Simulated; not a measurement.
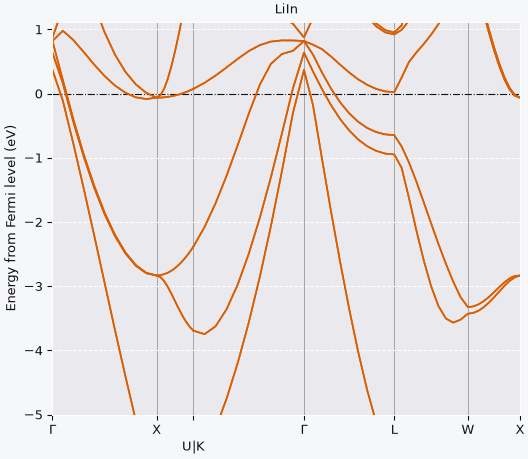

Band structure. Energies are counted from the Fermi level.

### What lattice type does the k path imply?

A face-centred cubic lattice: the path Γ–X–U|K–Γ–L–W–X runs through the special points of its Brillouin zone.

This input was run:

```
crystal:
  lattice:
    - [0.0, 3.3930003053, 3.3930003053]
    - [3.3930003053, 0.0, 3.3930003053]
    - [3.3930003053, 3.3930003053, 0.0]
  atoms:
    - { symbol: Li, position: [0.0, 0.0, 0.0] }
    - { symbol: Li, position: [0.25, 0.25, 0.25] }
    - { symbol: In, position: [0.5, 0.5, 0.5] }
    - { symbol: In, position: [0.75, 0.75, 0.75] }
basis:
  ecutwfc: 420
  ecutrho_ratio: 4
kpoints:
  mp_grid: { grid: [6, 6, 6] }
  band_path:
    path:
      - [[0.0, 0.0, 0.0], [0.5, 0.0, 0.5], [0.625, 0.25, 0.625]]
      - [[0.375, 0.375, 0.75], [0.0, 0.0, 0.0], [0.5, 0.5, 0.5], [0.5, 0.25, 0.75], [0.5, 0.0, 0.5]]
    npoints: 10
hamiltonian:
  xc: pbe
scf:
  occupations: { method: gaussian, width: 0.05 }
output:
  forces: true
  stress: true
  eigenvalues: true
  populations: true
  eigenstates:
    nscf_kmesh: { grid: [12, 12, 12] }
    de_dk: true
    e_range: [-2.5, 2.5]
  write_density: true
  write_potential: true
  elf: true
  volumetric_format: npy
magnetization:
  noncollinear: true
  spin_orbit: true
```

Command:
```bash
dft run input.yaml --threads 8 --pin off --max-ram 15360MiB --backend cpu --events-out ev --progress --plain --runs-dir out
```

### Is there a gap at the Fermi level?

A metal: bands cross the Fermi level along this path.

Run time: the PBE single point with spin-orbit coupling behind this (4 atoms in its input) took 10 s on 8 threads of AMD EPYC 7R43 (Zen 3), with a peak memory of 0.89 GiB. The host was shared, and the program was a development build.
